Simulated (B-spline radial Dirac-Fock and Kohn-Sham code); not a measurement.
# Po⁴⁵⁺: core levels and X-ray properties

What does theory give for the Po⁴⁵⁺ ion? The session works out its X-ray form factor and Compton profile, the binding energy of each subshell and how cheaper methods do for the levels.

The numbers are computed with B-spline radial Dirac-Fock and Kohn-Sham code (version 2): a free atom or ion on a radial basis; each step names its model.

### Step 1. The atom as given

Polonium as Po⁴⁵⁺, 1s2 2s2 2p6 3s2 3p6 3d10 4s2 4p6 4d3.

| Item | Value |
| --- | --- |
| nuclear charge | 84 |
| electrons | 39 |
| mass number | 209 |
| nuclear rms radius | 5.5628 fm |

### Step 2. Scattering by the electron cloud

Model: Dirac-Fock average of configuration, finite nucleus; form factor of the spherical density, Waller-Hartree incoherent function, impulse-approximation Compton profiles.

Recorded inputs:

```ini
task = scatter
Z = 84
charge = 45
configuration = 1s2 2s2 2p6 3s2 3p6 3d10 4s2 4p6 4d3
mass_number = 209
rms_radius = 5.5628  # fm
s = [0.0, 0.07, 0.08, 0.09, 0.11, 0.13, 0.16, 0.19, 0.22, 0.26, 0.31, 0.37, 0.43, 0.51, 0.61, 0.72, 0.85, 1.01, 1.19, 1.41, 1.68, 1.98, 2.35]  # 1/A
pz = [0, 0.1, 0.2, 0.3, 0.4, 0.5, 0.6, 0.8, 1.0, 1.2, 1.4, 1.6, 1.8, 2.0, 2.5, 3.0, 4.0, 5.0, 7.0, 10.0, 15.0, 20.0, 30.0, 40.0, 60.0, 100.0]  # a.u.
photon_energy = [1000, 2000, 5000, 8047.8, 10000, 100000, 200000, 1000000]  # eV
```

The program writes no log. Results of the run, from its result record (rounded, main fields):

```text
{
  "status": "converged",
  "form_factor [e]": [39.0, 38.925, 38.902, 38.876, 38.816, 38.743, 38.611, 38.454, 38.271, 37.989, 37.576, 36.999, 36.34, 35.35, 33.965, 32.305, 30.241, 27.678, 24.93, 21.948, 18.968, 16.443, 14.083],
  "incoherent": [2.9435e-11, 0.068245, 0.089061, 0.11261, 0.16784, 0.23379, 0.35242, 0.49406, 0.65788, 0.90918, 1.2726, 1.7736, 2.3359, 3.1625, 4.2841, 5.5818, 7.138, 9.0113, 11.003, 13.237, 15.677, 18.004, 20.377],
  "compton_total [1/a.u.]": [1.6764, 1.6762, 1.6756, 1.6746, 1.6732, 1.6713, 1.6691, 1.6633, 1.6559, 1.6468, 1.636, 1.6236, 1.6094, 1.5936, 1.5469, 1.4907, 1.3557, 1.2052, 0.92758, 0.66038, 0.40332, 0.24186, 0.099982, 0.048356, 0.015781, 0.0034757],
  "shells": ["1s1/2", "2s1/2", "2p1/2", "2p3/2", "3s1/2", "3p1/2", "3p3/2", "3d3/2", "3d5/2", "4s1/2", "4p1/2", "4p3/2", "4d3/2", "4d5/2"],
  "occupation": [2.0, 2.0, 2.0, 4.0, 2.0, 2.0, 4.0, 4.0, 6.0, 2.0, 2.0, 4.0, 1.2, 1.8],
  "mean_momentum [a.u.]": [94.338, 33.665, 44.01, 37.189, 17.182, 20.426, 18.446, 22.049, 21.395, 10.325, 11.572, 10.85, 12.289, 12.055],
  "r2 [bohr^2]": 2.0774,
  "r_inverse [1/bohr]": 591.71,
  "r1 [bohr]": 7.201,
  "coherent [b]": [1009.3, 1001.6, 951.0, 867.84, 805.62, 62.15, 19.054, 0.94751],
  "incoherent_cross_section [b]": [0.029978, 0.11835, 0.69106, 1.6097, 2.2887, 13.705, 13.557, 8.0647],
  "radial_jk": {
    "4d": {"j0": [1.0, 0.99496, 0.99342, 0.99167, 0.98758, 0.98269, 0.97389, 0.96335, 0.95113, 0.93233, 0.90502, 0.86714, 0.82432, 0.76092, 0.67423, 0.57373, 0.45469, 0.31797, 0.18869, 0.076168, 0.005756, -0.0075118, 0.019898], "j2": [0.0, 0.002016, 0.0026306, 0.0033258, 0.0049553, 0.0068997, 0.010393, 0.014557, 0.019363, 0.026712, 0.037284, 0.051737, 0.067753, 0.090812, 0.1209, 0.15334, 0.1875, 0.21876, 0.23554, 0.22868, 0.18805, 0.12375, 0.051689], "j4": [0.0, 1.415e-06, 2.4119e-06, 3.8599e-06, 8.5949e-06, 1.6724e-05, 3.8195e-05, 7.5526e-05, 0.00013487, 0.00026041, 0.0005183, 0.0010292, 0.0018299, 0.0034793, 0.0067109, 0.01206, 0.021055, 0.035985, 0.056656, 0.083824, 0.11225, 0.12831, 0.1212], "r2": 0.14, "r4": 0.028555, "r6": 0.0076259}
  }
}
```

The scattering functions against s = sin θ / λ:

```tsv
s (1/Å)	f (e)	f / N	S(s)
0	39.00	1.000	0
0.0800	38.90	0.997	0.08906
0.110	38.82	0.995	0.1678
0.160	38.61	0.990	0.3524
0.220	38.27	0.981	0.6579
0.310	37.58	0.963	1.273
0.430	36.34	0.932	2.336
0.610	33.97	0.871	4.284
0.850	30.24	0.775	7.138
1.19	24.93	0.639	11.00
1.68	18.97	0.486	15.68
2.35	14.08	0.361	20.38
```

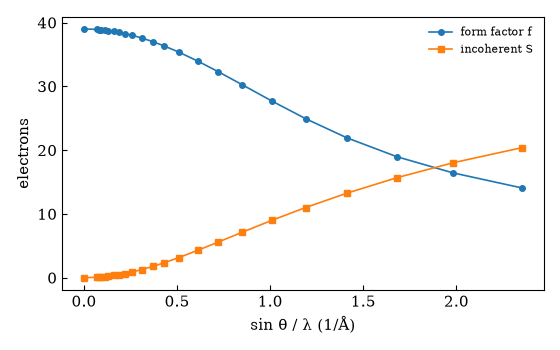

Form factor and incoherent scattering function.

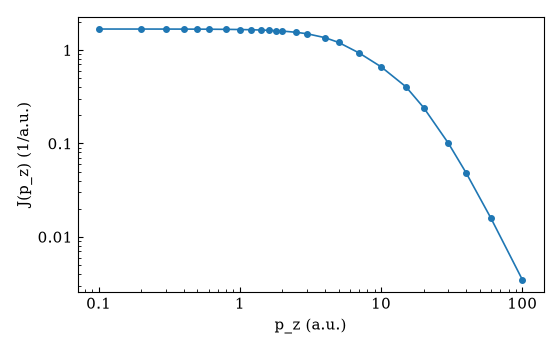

Compton profile, summed over all shells.

### Step 3. Binding energies

Model: Dirac-Fock average of configuration, Delta-SCF, finite nucleus, first-order Breit with its frequency dependence, self-energy and vacuum polarisation.

Settings, as recorded:

```ini
task = binding
```

The program writes no log. Results of the run, from its result record (rounded, main fields):

```text
{
  "status": "converged",
  "shells": ["K", "L1", "L2", "L3", "M1", "M2", "M3", "M4", "M5", "N1", "N2", "N3", "N4,5"],
  "total_energy_parts [Ha]": [-20869.1975, 29.4925068, -3.07954413, -0.642193756, 23.1569575, -4.82939875],
  "koopmans [eV]": [95924.3, 19257.4, 18567.1, 16105.6, 6334.59, 6029.29, 5454.13, 4967.79, 4846.99, 2876.45, 2733.86, 2552.4, 2326.29],
  "dirac_coulomb [eV]": [95860.0, 19230.8, 18535.6, 16078.4, 6327.74, 6021.54, 5447.64, 4959.24, 4838.97, 2875.43, 2732.73, 2551.46, 2325.27],
  "gaunt [eV]": [-390.314, -46.3367, -77.392, -51.5142, -9.7149, -15.9708, -10.4766, -7.338, -5.26477, -3.09954, -4.92385, -3.24992, -1.7522],
  "retardation [eV]": [29.4532, 4.1988, 8.00242, 8.04268, 0.952623, 1.67737, 1.6902, 0.767871, 0.749448, 0.368223, 0.586636, 0.59729, 0.320141],
  "breit_frequency [eV]": [7.88132, -0.628534, -0.163389, 3.44878, -0.175051, -0.236266, 0.740813, -0.0724623, 0.00980263, -0.0576025, -0.0868953, 0.235067, -0.0112287],
  "self_energy [eV]": [-238.378, -36.7784, -1.74705, -3.14028, -8.79307, -0.617605, -0.833543, 0.604493, 0.286656, -2.76568, -0.185883, -0.261056, 0.122532],
  "vacuum_polarisation [eV]": [52.5459, 7.70181, 0.612092, -0.252761, 1.80924, 0.155985, -0.0774098, -0.086814, -0.0819034, 0.570541, 0.0505184, -0.0254485, -0.0266389],
  "binding [eV]": [95321.2, 19158.9, 18464.9, 16035.0, 6311.82, 6006.55, 5438.68, 4953.11, 4834.67, 2870.45, 2728.17, 2548.75, 2323.93],
  "mean_radius [bohr]": [0.0155393, 0.0646065, 0.0529519, 0.062058, 0.165957, 0.156667, 0.172234, 0.14954, 0.154256, 0.338459, 0.334788, 0.358119, 0.352575]
}
```

total_energy_parts: Dirac-Coulomb, Gaunt, retardation, frequency dependence, self-energy, vacuum polarisation. 

The binding energies by parts, in eV; the parts add up.

```tsv
level	-ε	relaxation	Breit	QED	binding
K (1s)	95924.3	-64.28	-352.98	-185.83	95321.2
L1 (2s)	19257.4	-26.59	-42.77	-29.08	19158.9
L2 (2p1/2)	18567.1	-31.50	-69.55	-1.13	18464.9
L3 (2p3/2)	16105.6	-27.22	-40.02	-3.39	16035.0
M1 (3s)	6334.6	-6.85	-8.94	-6.98	6311.8
M2 (3p1/2)	6029.3	-7.75	-14.53	-0.46	6006.5
M3 (3p3/2)	5454.1	-6.49	-8.05	-0.91	5438.7
M4 (3d3/2)	4967.8	-8.55	-6.64	0.52	4953.1
M5 (3d5/2)	4847.0	-8.02	-4.51	0.20	4834.7
N1 (4s)	2876.5	-1.02	-2.79	-2.20	2870.5
N2 (4p1/2)	2733.9	-1.13	-4.42	-0.14	2728.2
N3 (4p3/2)	2552.4	-0.94	-2.42	-0.29	2548.8
N4,5 (4d)	2326.3	-1.02	-1.44	0.10	2323.9
```

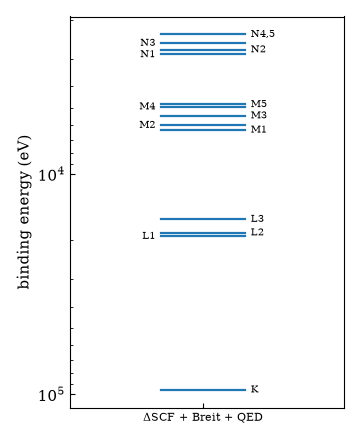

The levels on a logarithmic scale.

### Step 4. Dirac LDA, for comparison

Model: Dirac-Kohn-Sham LDA (Slater exchange, VWN correlation), finite nucleus, spherical and without spin polarisation.

The run's settings:

```ini
task = binding-ladder
method = lda,vwn
relativity = dirac
```

The program writes no log. Results of the run, from its result record (rounded, main fields):

```text
{
  "status": "converged",
  "shells": ["K", "L1", "L2", "L3", "M1", "M2", "M3", "M4", "M5", "N1", "N2", "N3", "N4,5"],
  "minus_eigenvalue [eV]": [95149.9, 18953.0, 18318.6, 15863.6, 6188.62, 5905.42, 5339.28, 4881.29, 4760.74, 2819.98, 2695.56, 2514.47, 2294.92],
  "delta_scf [eV]": [95849.6, 19110.6, 18514.2, 16029.0, 6253.55, 5974.1, 5402.13, 4953.43, 4830.9, 2853.93, 2729.95, 2546.66, 2327.93],
  "total_energy [Ha]": -20863.4911,
  "dirac_fock_binding [eV]": [95321.2, 19158.9, 18464.9, 16035.0, 6311.82, 6006.55, 5438.68, 4953.11, 4834.67, 2870.45, 2728.17, 2548.75, 2323.93]
}
```

Beside the Dirac-Fock ΔSCF result with Breit and QED, in eV:

```tsv
level	-ε	miss	ΔSCF	miss	Dirac-Fock
K	95149.9	-171.3	95849.6	+528.4	95321.2
L1	18953.0	-205.9	19110.6	-48.3	19158.9
L2	18318.6	-146.3	18514.2	+49.3	18464.9
L3	15863.6	-171.4	16029.0	-6.1	16035.0
M1	6188.6	-123.2	6253.5	-58.3	6311.8
M2	5905.4	-101.1	5974.1	-32.4	6006.5
M3	5339.3	-99.4	5402.1	-36.5	5438.7
M4	4881.3	-71.8	4953.4	+0.3	4953.1
M5	4760.7	-73.9	4830.9	-3.8	4834.7
N1	2820.0	-50.5	2853.9	-16.5	2870.5
N2	2695.6	-32.6	2729.9	+1.8	2728.2
N3	2514.5	-34.3	2546.7	-2.1	2548.8
N4,5	2294.9	-29.0	2327.9	+4.0	2323.9
```

### Step 5. The levels by non-relativistic HF

Model: non-relativistic Hartree-Fock, average of configuration, point nucleus.

The run's settings:

```ini
task = binding-ladder
method = hf
relativity = nr
```

The program writes no log. Results of the run, from its result record (rounded, main fields):

```text
{
  "status": "converged",
  "shells": ["1s", "2s", "2p", "3s", "3p", "3d", "4s", "4p", "4d"],
  "minus_eigenvalue [eV]": [85871.2, 16516.5, 15983.5, 5611.32, 5361.7, 4906.14, 2632.24, 2511.62, 2319.49],
  "delta_scf [eV]": [85819.6, 16494.9, 15958.3, 5605.84, 5355.57, 4898.13, 2631.4, 2510.72, 2318.46],
  "total_energy [Ha]": -19315.1905
}
```

Beside the Dirac-Fock ΔSCF result with Breit and QED, in eV:

```tsv
level	-ε	miss	ΔSCF	miss	Dirac-Fock
1s	85871.2	-9450.0	85819.6	-9501.6	95321.2
2s	16516.5	-2642.4	16494.9	-2664.1	19158.9
2p	15983.5	-861.5	15958.3	-886.7	16845.0
3s	5611.3	-700.5	5605.8	-706.0	6311.8
3p	5361.7	-266.3	5355.6	-272.4	5628.0
3d	4906.1	+24.1	4898.1	+16.1	4882.0
4s	2632.2	-238.2	2631.4	-239.1	2870.5
4p	2511.6	-96.9	2510.7	-97.8	2608.6
4d	2319.5	-4.4	2318.5	-5.5	2323.9
```

Spin-orbit partners are averaged with weights 2j + 1.

### Step 6. Methods side by side

| method | level | eigenvalue miss (%) | ΔSCF miss (%) | time |
| --- | --- | --- | --- | --- |
| Dirac LDA | K | -0.18 | +0.55 | 3 s |
| non-relativistic HF | 1s | -9.91 | -9.97 | 0.49 s |
| Dirac-Fock + Breit + QED | all | - | reference | 6.3 s |

Times cover the ground state and all hole states of a step, on one thread of a shared host; states solved in an earlier step are reused, and a first call can include compiling.

### Step 7. What came out

| quantity | value |
| --- | --- |
| rms radius of the electron cloud | 0.231 bohr |
| form factor halves at | 1.6 1/Å |
| Compton profile at zero | 1.676 1/a.u. |
| deepest level listed, K (1s) | 95321.2 eV |
| least bound, N4,5 (4d) | 2323.9 eV |
| ionisation energy, NIST (theoretical) | 2345.00 eV |
| Dirac LDA, K: eigenvalue / ΔSCF | 95149.9 / 95849.6 eV |
| non-relativistic HF, 1s: eigenvalue / ΔSCF | 85871.2 / 85819.6 eV |

In words: f falls from 39 to half of that at s = 1.6 1/Å. Incoherent scattering outweighs coherent from 1000 keV on, among the energies asked. The K (1s) level lies 64.3 eV under Koopmans' value by relaxation alone; Breit gives -352.98 and QED -185.83 eV. NIST's ionisation energy differs by +21.07 eV from the least binding energy; the calculation averages open shells over their j components and terms. Dirac LDA misses the K level by -0.2 % with its eigenvalue and by +0.6 % with ΔSCF. Breit and QED terms, which only the reference holds, shift this level by tenths of a per cent, so the eigenvalue's nearness can be cancellation. Non-relativistic HF misses the 1s level by -9.9 % with its eigenvalue and by -10.0 % with ΔSCF, as relativity is missing. The Hartree-Fock and Dirac-Fock values hold no electron correlation.
